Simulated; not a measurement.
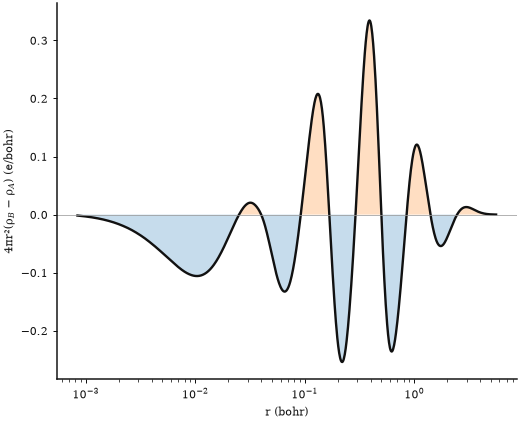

The Nd²⁺ ion in [Xe] 4f4 (high spin) was computed by two methods: LDA (VWN5); r2SCAN. Both runs are scalar-relativistic, spin-polarised and spherical. Computed with the in-house radial solver.

The plot shows the radial density of run B less that of run A; on the logarithmic r axis, areas aren't charges.

A is r2SCAN and B is LDA (VWN5).

Where does the charge move between the methods?

Answer. B holds 0.11 electrons more than A where the difference is positive (most at r = 0.39 bohr) and as many fewer where it is negative (most at r = 0.22 bohr), out of 58 electrons.

Timing: of two timed runs behind this, the shorter took 0.35 s of wall time and the longer 0.55 s, on one thread (processor not recorded).
